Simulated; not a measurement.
# Single-point calculation, with input and output: CH3OSi (charge −1)

- system: CH3OSi, charge −1
- method: RKS B3LYP-D4/def2-TZVPPD

The geometry comes from this level: PBE0-D4/def2-TZVPD.

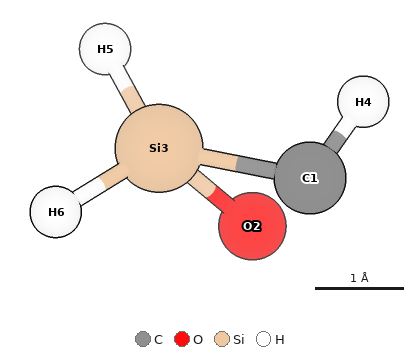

*The input geometry (ball-and-stick view, seen at a tilt; atoms are numbered from 1 in the order of the input).*

Bond lengths as drawn: C–H 1.11 Å, C–Si 1.81 Å, H–Si 1.51 Å and O–Si 1.65 Å.

## Results in brief

| quantity | value |
| --- | --- |
| outcome | converged |
| total energy | −11011.0775 eV |
| mean-field energy | −11010.8784 eV |
| dispersion energy | −0.1992 eV |
| SCF solution under orbital rotations | stable |
| hardware | 2 threads of Arm Neoverse V2, 23 GiB of memory available, shared host |
| wall time | 2 s (CPU time 3.9 s) |
| peak memory | 0.31 GiB |

## The input
```yaml
crystal:
  periodic: [false, false, false]
  atoms:
    - {symbol: C, position_ang: [0.051670, -0.198936, -0.710296]}
    - {symbol: O, position_ang: [-0.993910, -0.595701, 0.448913]}
    - {symbol: Si, position_ang: [-0.130338, 0.763978, 0.814464]}
    - {symbol: H, position_ang: [-0.592046, 0.283900, -1.479411]}
    - {symbol: H, position_ang: [-1.024116, 1.933563, 1.153650]}
    - {symbol: H, position_ang: [0.837949, 0.683180, 1.965135]}
basis:
  gaussian: {orbitals: "def2-TZVPPD.json"}
total_charge: -1
hamiltonian: {xc: {name: B3LYP}, dispersion: d4}
```

Launch command:
```bash
dft run in.yaml --threads 2 --pin off --events-out ev --progress --plain --max-ram 4352MiB
```

## The program's output
```
Functional definition: B3LYP
  name "B3LYP"
  cite "Stephens, Devlin, Chabalowski & Frisch, J. Phys. Chem. 98, 11623 (1994) doi:10.1021/j100096a001"
  cite "Becke, Phys. Rev. A 38, 3098 (1988) doi:10.1103/PhysRevA.38.3098"
  cite "Lee, Yang & Parr, Phys. Rev. B 37, 785 (1988) doi:10.1103/PhysRevB.37.785"
  cite "Vosko, Wilk & Nusair, Can. J. Phys. 58, 1200 (1980) doi:10.1139/p80-159"
  parameter a0 = 0.2
  parameter ax = 0.72
  parameter ac = 0.81
  exchange = (1 - a0 - ax)*slater_x + ax*b88_x + a0*exact_x
  correlation = (1 - ac)*vwn_rpa_c + ac*lyp_c
850 factors; their error is unknown
mean field evaluation 1: about -11008.4658 eV, gradient 3.0e1 eV
mean field evaluation 2: about -10997.0150 eV, gradient 6.3e1 eV
mean field evaluation 4: about -11010.8352 eV, gradient 4.2e0 eV
mean field evaluation 8: about -11010.8675 eV, gradient 2.1e-1 eV
mean field evaluation 16: about -11010.8781 eV, gradient 1.2e-4 eV
mean field -11010.87813926 eV, -404.6423081764 hartree, gradient 3.6e-5 eV, S^2 0.000000; 0 other end points of the search recorded, 0 dependent functions left out
reference -11010.87838999 eV, -404.6423173906 hartree; 16, 16 occupied and 160, 160 virtual orbitals, 850 factors
Total energy: -11011.07754352 eV, -404.6496361480 hartree
```
